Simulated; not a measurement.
Run report: ZrSi₂, single-point calculation

System: ZrSi₂ (6 atoms in the cell).
Method: DFT PBE, scalar-relativistic, plane waves, PAW, no spin polarisation.

The structure derives from a Materials Project entry. It belongs to a series of runs on one base structure; here: band edges of the strained film's bulk. Figures and captions count atoms from 1; the log counts them from 0 in places.

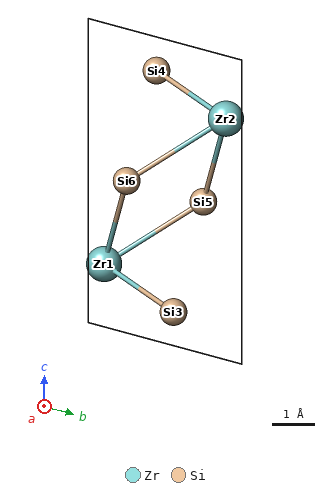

*The structure as given in the input (ball-and-stick view of the cell of the calculation, along the a axis; atoms are numbered from 1 in the order of the input).*

### Input
```yaml
crystal:
  lattice:
    - [3.8679403904, 0.0, 0.0]
    - [0.0, 3.8679403637, 0.0004546697]
    - [0.0, -1.9331483227, 7.1327544692]
  atoms:
    - { symbol: Zr, position: [0.25, 0.1033852022, 0.2068005124] }
    - { symbol: Zr, position: [0.75, 0.8966147978, 0.7931994876] }
    - { symbol: Si, position: [0.75, 0.5552341336, 0.1105340138] }
    - { symbol: Si, position: [0.25, 0.4447658664, 0.8894659862] }
    - { symbol: Si, position: [0.25, 0.7497604636, 0.5000178387] }
    - { symbol: Si, position: [0.75, 0.2502395364, 0.4999821613] }
basis:
  ecutwfc: 420
kpoints:
  mp_grid: { grid: [9, 9, 5] }
hamiltonian:
  xc: pbe
scf:
  occupations: { method: gaussian, width: 0.1 }
output:
  forces: true
  stress: true
  eigenvalues: true
```

Command:
```bash
dft run input.yaml --threads 4 --pin off --max-ram 8192MiB --backend cpu --events-out ev --progress --plain --runs-dir out
```

### Log
```
Engine: dft, aarch64-unknown-linux-gnu
Pseudopotentials: kind: paw
Pseudopotential: Zr, paw, valence charge 12, recommended cutoff 420 eV (normal), Zr.paw
Pseudopotential: Si, paw, valence charge 4, recommended cutoff 420 eV (normal), Si.paw
Functional definition: PBE
  parameter kappa = 0.804
  parameter beta = 0.06672455060314922
  exchange = pbe_x(kappa = kappa, mu = beta*pi^2/3)
  correlation = pbe_c(beta = beta)
Crystal: 6 atoms, lattice volume = 106.716 Å³
Basis set: ecut = 420 eV, 2105 PW (Γ), exchange–correlation on 54×54×100 points (8 copies of the dense FFT grid, shifted against one another)
Bands: 26, of which v1, the nominal top of the filled ones, is band 20 counted from 1 (19 counted from 0)
Symmetry: 4 space group operations
Space group: P21/m (ITA 11), of the structure as read, at distance tolerance 4.7e-5 Å
k-points: 115 of 405
Non-local potential: Zr, projectors of the file, l = 0: 3, l = 1: 2, l = 2: 2, l = 3: 2
Non-local potential: Si, projectors of the file, l = 0: 2, l = 1: 2, l = 2: 2
PAW form: soft (Blöchl's): semilocal exchange-correlation on the pseudo side does not see the compensation charge
PAW one-centre angular grid: Zr, 590 points (default); XC on 64 Gauss nodes
PAW one-centre angular grid: Si, 110 points (default); XC on 64 Gauss nodes
Initial density: superposition of atomic densities (neutral atoms: chi_scale 0, normalization atom), corrected by the library's trained network
Initial wavefunctions: pseudopotential atomic-orbital guess
Functional: x = pbe(κ = 0.804, μ = 0.2195149727645171), c = pbe(β = 0.06672455060314922)
SCF iter   1: F=—  HF=-10914.544585 eV  |F-HF|=—  |Δ(HF+E_count)|=         —  Δρ=3.03e-3  dr2=1.56e-2  ethr=1.77e-3  ⟨swp⟩=6.2  Hψ=15036  notcnv=0
preconditioner: auto → Kerker (q_TF=auto, 2.317 Å⁻¹)  [metal: Δε(μ)=0.013 eV  Ē_g=6.228 eV  σ=0.100 eV  W_gap=0.07  n_scr=18 (ndim 8)  ℏωp=17.6 eV  f_vac=0.000  D(μ)=1.85/eV (n_scr^D=10)]
SCF iter   2: F=—  HF=-10914.542800 eV  |F-HF|=—  |Δ(HF+E_count)|=   1.78e-3  Δρ=1.44e-3  dr2=2.52e-3  ethr=3.89e-5  ⟨swp⟩=1.7  Hψ=4601  notcnv=0
SCF iter   3: F=—  HF=-10914.543003 eV  |F-HF|=—  |Δ(HF+E_count)|=   2.03e-4  Δρ=3.75e-4  dr2=1.15e-4  ethr=6.30e-6  ⟨swp⟩=2.3  Hψ=3947  notcnv=0
SCF iter   4: F=—  HF=-10914.543025 eV  |F-HF|=—  |Δ(HF+E_count)|=   2.14e-5  Δρ=5.39e-5  dr2=5.90e-6  ethr=2.88e-7  ⟨swp⟩=2.3  Hψ=5044  notcnv=0
SCF iter   5: F=—  HF=-10914.543001 eV  |F-HF|=—  |Δ(HF+E_count)|=   2.38e-5  Δρ=1.68e-5  dr2=4.60e-7  ethr=1.47e-8  ⟨swp⟩=2.3  Hψ=3984  notcnv=0
SCF iter   6: F=-10914.543001 eV  HF=-10914.543001 eV  |F-HF|=3.88e-9  |Δ(HF+E_count)|=   5.04e-8  Δρ=2.34e-6  dr2=8.60e-9  ethr=2.50e-10  ⟨swp⟩=8.4  Hψ=13698  notcnv=0
SCF 1 converged in 6 iterations: F = -10914.543001 eV  dr2 = 8.60e-9
  greatest PAW one-centre occupation: 0.996 electrons in one spin orbital (limit 2), on the Zr atom at site 1 (counted from 0), in its partial waves of l = 0
SCF converged after 6 iterations
Free energy (F): -10914.543001 eV
Harris-Foulkes:  -10914.543001 eV  (|F-HF|=3.88e-9)
Internal energy: -10914.533540 eV  (E = F + TS)
E sigma→0 (E₀):  -10914.538270 eV
Entropy (-TS):   -0.009461 eV (-1.577 meV/atom)
Fermi energy:    11.709565 eV
--- Per-component energies (eV) ---
  E_band       = -157.413668
  E_kinetic    = 826.531626
  E_local      = -1585.677419  (includes V_loc(G=0)·N_el)
  E_nonlocal   = 259.782174
  E_hartree    = 541.452953
  E_xc         = -546.068628
  E_vxc        = -571.749112  (∫ρ·V_xc dr)
  E_paw        = -7957.723835  (= ΣΔE_a)
  E_vpaw       = -169.205161  (= ΣTr[D̂ρ^β])
  E_aug_tail   = 0.000078  (compensation charges beyond the density's cutoff)
  E_ewald      = -2452.830488
  E_smearing   = -0.009461  (= −TS)
  E_closure    = -0.000000  (closes the sum)
  Σ components = -10914.543001   (vs F -10914.543001, Δ=0.00e0)
--- Forces (eV/Å), atoms counted from 1 ---
  atom   1  Zr     0.00000000    -0.00022927    -0.00679088
  atom   2  Zr    -0.00000000     0.00022927     0.00679088
  atom   3  Si     0.00000000     0.00015274    -0.00147324
  atom   4  Si    -0.00000000    -0.00015274     0.00147324
  atom   5  Si     0.00000000     0.00033802     0.00019115
  atom   6  Si    -0.00000000    -0.00033802    -0.00019115
  max |Σ_I F_I| component: 0.00e0 eV/Å
--- Stress (GPa, compression-positive) ---
      -11.882722      -0.000000      -0.000000
       -0.000000     -10.106991      -0.000228
       -0.000000      -0.000228      -0.012929
  P = ⅓ Tr σ = -7.3342 GPa (-73.342 kbar)
--- Band table (eV; the first three rows and the last of 115) ---
  k-point 0: bands = ["-37.1627", "-37.1471", "-15.3224", "-15.2458", "-15.2316", "-15.2191", "-15.1777", "-15.1503", "0.0843", "2.0087", "4.2022", "7.7909", "8.7460", "9.0369", "9.2208", "9.3223", "9.3254", "9.7258", "9.7639", "11.6455", "12.5442", "13.1256", "13.2007", "13.4985", "13.5460", "14.1189"]
  k-point 1: bands = ["-37.1626", "-37.1472", "-15.3180", "-15.2463", "-15.2311", "-15.2186", "-15.1782", "-15.1550", "0.2022", "1.6768", "4.6190", "7.8508", "8.4787", "8.7876", "8.9183", "9.1889", "9.4612", "9.4960", "10.6026", "11.4461", "12.5031", "13.0326", "13.1699", "13.1839", "14.0238", "14.0615"]
  k-point 2: bands = ["-37.1624", "-37.1473", "-15.3101", "-15.2470", "-15.2303", "-15.2179", "-15.1790", "-15.1633", "0.5391", "1.0857", "5.3483", "7.5309", "8.0037", "8.8123", "8.8783", "9.1143", "9.1751", "9.7008", "10.7821", "11.9038", "12.4481", "12.7718", "12.7923", "13.2674", "13.8417", "13.9751"]
  k-point 114: bands = ["-37.1471", "-37.1444", "-15.3282", "-15.3226", "-15.3183", "-15.3180", "-15.1903", "-15.1708", "2.8777", "3.5618", "4.2329", "4.5780", "6.6616", "6.8328", "8.0007", "8.2844", "8.7990", "9.0033", "9.7005", "9.7658", "13.5742", "13.8318", "14.3015", "14.3757", "14.7464", "15.0648"]
```

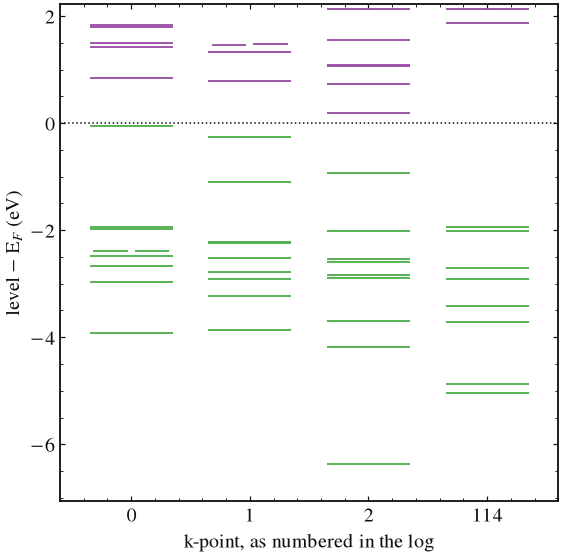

*Kohn–Sham levels near the Fermi level (dotted) at the few k-points that the log prints; levels within 0.02 eV of each other stand side by side.*

The system is metallic on the full mesh.

### Results in brief

```csv
quantity,value
outcome,converged
space group (tolerance 0.01 Å),Cmcm (63)
electrons treated,40
free energy,−10914.5430 eV
Fermi energy,11.710 eV
gap on the k-point mesh,none (metallic)
pressure,−7.33 GPa
largest force (length of the vector),0.007 eV/Å
hardware,"4 threads of Arm Neoverse V1, 24 GiB of memory available, shared host"
wall time,5.4 s (CPU time 21 s)
peak memory,0.56 GiB
```
